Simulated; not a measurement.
# CH₅ClNSi radical: a spread of methods and bases

How do the results and run time of CH₅ClNSi radical respond when the settings are drawn wide?

Computed with an electronic-structure code, Gaussian basis. Level: the settings change from run to run.

## Step 1: The geometry

The structure was relaxed beforehand with PBE0-D4 in a triple-zeta def2 set.

SMILES `C[N][SiH2]Cl`, 9 atoms, charge 0, spin multiplicity 2.

Atoms are counted from 1 here; the program's logs count them from 0.

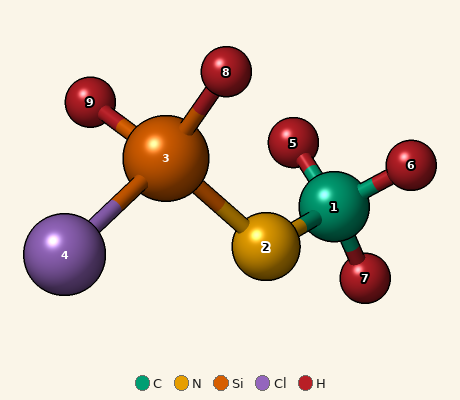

The geometry (carbon teal, nitrogen amber, silicon orange, chlorine purple, hydrogen red); atoms are numbered from 1 in the order of the file.

## Step 2: PBE0/6-31++G**

Options: multiplicity 4, restricted open-shell orbitals, atoms shaken by 0.15 Å.

The input, in.yaml:

```yaml
crystal:
  periodic: [false, false, false]
  atoms:
    - {symbol: C, position_ang: [0.402064, 1.282626, 0.132612]}
    - {symbol: N, position_ang: [0.485859, 0.006884, 0.585492]}
    - {symbol: Si, position_ang: [-0.270686, -1.159332, -0.289325]}
    - {symbol: Cl, position_ang: [0.278796, -3.213374, 0.673131]}
    - {symbol: H, position_ang: [-0.107259, 1.435165, -1.050214]}
    - {symbol: H, position_ang: [-0.515659, 1.489305, 0.943569]}
    - {symbol: H, position_ang: [1.582394, 2.060658, 0.318952]}
    - {symbol: H, position_ang: [-1.681955, -1.007626, 0.586587]}
    - {symbol: H, position_ang: [-0.318695, -1.249259, -1.843405]}
basis:
  gaussian: {orbitals: "6-31++G**"}
magnetization: {spin_polarized: false, initial_magnetization: 3}
hamiltonian: {xc: {name: PBE0}}
output: {forces: true}
```

Command:

```sh
> dft run in.yaml --threads 2 --pin off --events-out ev --progress --plain --max-ram 20480MiB --backend cpu
```

The log of the run, cut to the lines that bear on the results:

```text
Functional definition: PBE0
  name "PBE0"
  cite "Adamo & Barone, J. Chem. Phys. 110, 6158 (1999) doi:10.1063/1.478522"
  cite "Perdew, Burke & Ernzerhof, Phys. Rev. Lett. 77, 3865 (1996) doi:10.1103/PhysRevLett.77.3865"
  parent pbe
[...]
1017 factors; integrals over basis functions are off by at most 1.2e-3 eV
[...]
mean field -22988.99876983 eV, -844.8301222883 hartree, gradient 1.4e-5 eV, S^2 3.750000; 8 other end points of the search recorded, 0 dependent functions left out
[...]
reference -22988.99882739 eV, -844.8301244036 hartree; 26, 23 occupied and 88, 91 virtual orbitals, 1017 factors
Total energy: -22988.99882739 eV, -844.8301244036 hartree
Atom 0 at     0.402064     1.282626     0.132612 Å, force    -0.462756     2.230019     1.130783 eV/Å
Atom 1 at     0.485859     0.006884     0.585492 Å, force     3.085249     3.006000    -0.503181 eV/Å
Atom 2 at    -0.270686    -1.159332    -0.289325 Å, force    -4.368010    -5.202689    -0.836044 eV/Å
Atom 3 at     0.278796    -3.213374     0.673131 Å, force     0.020972     0.900163    -0.444511 eV/Å
Atom 4 at    -0.107259     1.435165    -1.050214 Å, force     0.973852    -0.637112     2.497996 eV/Å
Atom 5 at    -0.515659     1.489305     0.943569 Å, force     1.210109     1.046118    -1.553201 eV/Å
Atom 6 at     1.582394     2.060658     0.318952 Å, force    -2.295324    -1.653623    -0.189276 eV/Å
Atom 7 at    -1.681955    -1.007626     0.586587 Å, force     1.480319    -0.094633    -1.499354 eV/Å
Atom 8 at    -0.318695    -1.249259    -1.843405 Å, force     0.355589     0.405756     1.396788 eV/Å
Dipole moment:    -0.037572     0.744442    -0.251178 e Å
```

It took 15 s on 2 threads of AMD EPYC 7R13, shared host.

Largest force 6.844 eV/Å, dipole 3.78 D.

## Step 3: SVWN5/cc-pVDZ

Set apart from the defaults: charge -1, multiplicity 1, atoms shaken by 0.15 Å.

The input, in.yaml:

```yaml
crystal:
  periodic: [false, false, false]
  atoms:
    - {symbol: C, position_ang: [0.413051, 1.397800, 0.167492]}
    - {symbol: N, position_ang: [0.531275, -0.015235, 0.400870]}
    - {symbol: Si, position_ang: [-0.272906, -1.224211, -0.299430]}
    - {symbol: Cl, position_ang: [0.375648, -3.104290, 0.498507]}
    - {symbol: H, position_ang: [0.076587, 1.586833, -0.872230]}
    - {symbol: H, position_ang: [-0.013553, 1.882255, 0.658192]}
    - {symbol: H, position_ang: [1.667218, 1.784102, 0.520568]}
    - {symbol: H, position_ang: [-1.848235, -1.132919, 0.413514]}
    - {symbol: H, position_ang: [-0.408679, -1.165214, -1.759572]}
basis:
  gaussian: {orbitals: cc-pVDZ}
total_charge: -1
hamiltonian: {xc: {name: SVWN5}}
output: {forces: true}
```

The command is unchanged.

The log of the run, cut to the lines that bear on the results:

```text
Functional definition: SVWN5
  name "SVWN5"
  cite "Dirac, Proc. Camb. Phil. Soc. 26, 376 (1930) doi:10.1017/S0305004100016108"
  cite "Slater, Phys. Rev. 81, 385 (1951) doi:10.1103/PhysRev.81.385"
  cite "Vosko, Wilk & Nusair, Can. J. Phys. 58, 1200 (1980) doi:10.1139/p80-159"
[...]
1170 factors; their error is unknown
[...]
mean field -22911.28235048 eV, -841.9740965551 hartree, gradient 1.2e-5 eV, S^2 0.000000; 0 other end points of the search recorded, 0 dependent functions left out
[...]
reference -22911.28238612 eV, -841.9740978651 hartree; 25, 25 occupied and 64, 64 virtual orbitals, 1170 factors
Total energy: -22911.28238612 eV, -841.9740978651 hartree
Atom 0 at     0.413051     1.397800     0.167492 Å, force    16.582801   -15.790427   -13.493369 eV/Å
Atom 1 at     0.531275    -0.015235     0.400870 Å, force     0.188952     1.635918     0.707551 eV/Å
Atom 2 at    -0.272906    -1.224211    -0.299430 Å, force    -2.284651     0.872373     2.523399 eV/Å
Atom 3 at     0.375648    -3.104290     0.498507 Å, force     0.083844    -0.184233    -0.382503 eV/Å
Atom 4 at     0.076587     1.586833    -0.872230 Å, force     0.503539     0.774767    -0.721362 eV/Å
Atom 5 at    -0.013553     1.882255     0.658192 Å, force   -13.216288    13.890967    15.281444 eV/Å
Atom 6 at     1.667218     1.784102     0.520568 Å, force    -2.607243     0.258926    -1.479270 eV/Å
Atom 7 at    -1.848235    -1.132919     0.413514 Å, force     0.938346    -0.835940    -1.089178 eV/Å
Atom 8 at    -0.408679    -1.165214    -1.759572 Å, force    -0.189300    -0.622351    -1.346711 eV/Å
Dipole moment:    -0.036701    -0.263916    -0.196695 e Å
```

Wall time 0.96 s (2 threads of AMD EPYC 7R13, shared host).

Largest force 26.578 eV/Å.

## Step 4: HSE06/def2-mTZVP

Options: restricted open-shell orbitals, coordinates scaled by 0.96, D3(BJ) dispersion, the search for lower states set to full.

The input, in.yaml:

```yaml
crystal:
  periodic: [false, false, false]
  atoms:
    - {symbol: C, position_ang: [0.474001, 1.287863, 0.134867]}
    - {symbol: N, position_ang: [0.603622, -0.020169, 0.500898]}
    - {symbol: Si, position_ang: [-0.399015, -1.187904, -0.124012]}
    - {symbol: Cl, position_ang: [0.306727, -2.959180, 0.340340]}
    - {symbol: H, position_ang: [0.128933, 1.453613, -0.848916]}
    - {symbol: H, position_ang: [-0.234902, 1.737634, 0.780184]}
    - {symbol: H, position_ang: [1.373693, 1.809951, 0.283489]}
    - {symbol: H, position_ang: [-1.691915, -1.057368, 0.462960]}
    - {symbol: H, position_ang: [-0.476089, -1.108983, -1.546225]}
basis:
  gaussian: {orbitals: def2-mTZVP}
magnetization: {spin_polarized: false, initial_magnetization: 1}
hamiltonian: {xc: {name: HSE06}, dispersion: d3bj}
scf: {lower_state_search: full}
output: {forces: true}
```

Launched as before.

The log of the run, cut to the lines that bear on the results:

```text
Functional definition: HSE06
  name "HSE06"
  cite "Heyd, Scuseria & Ernzerhof, J. Chem. Phys. 118, 8207 (2003) doi:10.1063/1.1564060"
  cite "Krukau, Vydrov, Izmaylov & Scuseria, J. Chem. Phys. 125, 224106 (2006) doi:10.1063/1.2404663"
  cite "Heyd & Scuseria, J. Chem. Phys. 120, 7274 (2004) doi:10.1063/1.1668634"
  cite "Ernzerhof & Perdew, J. Chem. Phys. 109, 3313 (1998) doi:10.1063/1.476928"
  cite "Perdew, Burke & Ernzerhof, Phys. Rev. Lett. 77, 3865 (1996) doi:10.1103/PhysRevLett.77.3865"
  parent pbe
[...]
  # The whole range is PBE's own exchange, as in plane waves. The composition of these papers is wPBEh.
[...]
879 factors; integrals over basis functions are off by at most 1.1e-3 eV
110 factors; integrals over basis functions are off by at most 3.5e-7 eV
[...]
Total energy: -22998.18698662 eV, -845.1677830272 hartree
Atom 0 at     0.474001     1.287863     0.134867 Å, force     0.247241     0.423646    -0.214553 eV/Å
Atom 1 at     0.603622    -0.020169     0.500898 Å, force     1.317822    -0.673469     1.333106 eV/Å
Atom 2 at    -0.399015    -1.187904    -0.124012 Å, force    -0.742542    -0.172173    -0.454310 eV/Å
Atom 3 at     0.306727    -2.959180     0.340340 Å, force     0.764505    -2.105499     0.502703 eV/Å
Atom 4 at     0.128933     1.453613    -0.848916 Å, force    -0.567805     0.389627    -1.572177 eV/Å
Atom 5 at    -0.234902     1.737634     0.780184 Å, force    -1.088662     0.807647     0.985046 eV/Å
Atom 6 at     1.373693     1.809951     0.283489 Å, force     1.384828     1.013644     0.220805 eV/Å
Atom 7 at    -1.691915    -1.057368     0.462960 Å, force    -1.201191     0.182315     0.491375 eV/Å
Atom 8 at    -0.476089    -1.108983    -1.546225 Å, force    -0.114197     0.134261    -1.291994 eV/Å
Dipole moment:    -0.229494     0.502832    -0.192136 e Å
```

Wall time 17 s (2 threads of AMD EPYC 7R13, shared host).

Largest force 2.296 eV/Å, dipole 2.81 D.

## Step 5: revPBE0/def2-mTZVPP

Set apart from the defaults: a grid of angular degree 23, D3(BJ) with three-body dispersion.

The input, in.yaml:

```yaml
crystal:
  periodic: [false, false, false]
  atoms:
    - {symbol: C, position_ang: [0.493751, 1.341524, 0.140487]}
    - {symbol: N, position_ang: [0.628773, -0.021010, 0.521769]}
    - {symbol: Si, position_ang: [-0.415641, -1.237400, -0.129180]}
    - {symbol: Cl, position_ang: [0.319507, -3.082479, 0.354521]}
    - {symbol: H, position_ang: [0.134306, 1.514180, -0.884288]}
    - {symbol: H, position_ang: [-0.244689, 1.810035, 0.812691]}
    - {symbol: H, position_ang: [1.430930, 1.885366, 0.295301]}
    - {symbol: H, position_ang: [-1.762412, -1.101425, 0.482250]}
    - {symbol: H, position_ang: [-0.495926, -1.155191, -1.610651]}
basis:
  gaussian: {orbitals: def2-mTZVPP, final_grid: {core_spheres: 8, valence_spheres: 7, degree: 23}}
magnetization: {spin_polarized: true, initial_magnetization: 1}
hamiltonian: {xc: {name: revPBE0}, dispersion: d3bjatm}
```

Same command.

The log of the run, cut to the lines that bear on the results:

```text
Functional definition: revPBE0
  name "revPBE0"
  cite "Zhang & Yang, Phys. Rev. Lett. 80, 890 (1998) doi:10.1103/PhysRevLett.80.890"
  cite "Adamo & Barone, J. Chem. Phys. 110, 6158 (1999) doi:10.1063/1.478522"
  cite "Perdew, Burke & Ernzerhof, Phys. Rev. Lett. 77, 3865 (1996) doi:10.1103/PhysRevLett.77.3865"
[...]
1157 factors; their error is unknown
[...]
mean field -23005.36301442 eV, -845.4314971848 hartree, gradient 3.9e-5 eV, S^2 0.754536; 2 other end points of the search recorded, 0 dependent functions left out
reference -23005.36305446 eV, -845.4314986562 hartree; 25, 24 occupied and 97, 98 virtual orbitals, 1157 factors
Total energy: -23005.77550123 eV, -845.4466557956 hartree
```

Run time: 3.6 s. Hardware: 2 threads of AMD EPYC 7R13, shared host.

⟨S²⟩ 0.755.

## Step 6: B3LYP5/aug-pcseg-2

Set apart from the defaults: high accuracy.

Changes to in.yaml since step 5:

```diff
@@ -13,4 +13,6 @@
 basis:
-  gaussian: {orbitals: def2-mTZVPP, final_grid: {core_spheres: 8, valence_spheres: 7, degree: 23}}
+  gaussian: {orbitals: aug-pcseg-2}
 magnetization: {spin_polarized: true, initial_magnetization: 1}
-hamiltonian: {xc: {name: revPBE0}, dispersion: d3bjatm}
+hamiltonian: {xc: {name: B3LYP5}}
+accuracy: high
+output: {forces: true}
```

Command:

```sh
> dft run in.yaml --threads 2 --pin off --events-out ev --progress --plain --max-ram 20480MiB --backend cuda --devices 0, --max-vram 18GiB
```

The log of the run, cut to the lines that bear on the results:

```text
Functional definition: B3LYP5
  name "B3LYP5"
  cite "Stephens, Devlin, Chabalowski & Frisch, J. Phys. Chem. 98, 11623 (1994) doi:10.1021/j100096a001"
  cite "Becke, Phys. Rev. A 38, 3098 (1988) doi:10.1103/PhysRevA.38.3098"
  cite "Lee, Yang & Parr, Phys. Rev. B 37, 785 (1988) doi:10.1103/PhysRevB.37.785"
  cite "Vosko, Wilk & Nusair, Can. J. Phys. 58, 1200 (1980) doi:10.1139/p80-159"
[...]
4698 factors; integrals over basis functions are off by at most 3.8e-9 eV
[...]
mean field -23007.02204024 eV, -845.4924652592 hartree, gradient 8.7e-8 eV, S^2 0.754166; 2 other end points of the search recorded, 0 dependent functions left out
[...]
reference -23007.02209193 eV, -845.4924671586 hartree; 25, 24 occupied and 282, 283 virtual orbitals, 4698 factors
Total energy: -23007.02209193 eV, -845.4924671586 hartree
Atom 0 at     0.493751     1.341524     0.140487 Å, force     0.034509     0.269669    -0.033829 eV/Å
Atom 1 at     0.628773    -0.021010     0.521769 Å, force     0.022824    -0.119122     0.036765 eV/Å
Atom 2 at    -0.415641    -1.237400    -0.129180 Å, force    -0.203211     0.107055    -0.118261 eV/Å
Atom 3 at     0.319507    -3.082479     0.354521 Å, force     0.091971    -0.271050     0.061443 eV/Å
Atom 4 at     0.134306     1.514180    -0.884288 Å, force     0.018317     0.002054     0.040042 eV/Å
Atom 5 at    -0.244689     1.810035     0.812691 Å, force     0.020623     0.013268    -0.016753 eV/Å
Atom 6 at     1.430930     1.885366     0.295301 Å, force    -0.048780    -0.004601    -0.011667 eV/Å
Atom 7 at    -1.762412    -1.101425     0.482250 Å, force     0.064537    -0.000358    -0.037225 eV/Å
Atom 8 at    -0.495926    -1.155191    -1.610651 Å, force    -0.000791     0.003085     0.079485 eV/Å
Dipole moment:    -0.214099     0.485280    -0.183311 e Å
```

It took 13 s on 1 × H100 (card shared with other runs) with 2 threads of AMD EPYC 7R13, shared host; peak host memory 1.4 GiB.

Largest force 0.293 eV/Å, dipole 2.70 D, ⟨S²⟩ 0.754.

(Continued in part 2 of 2.)
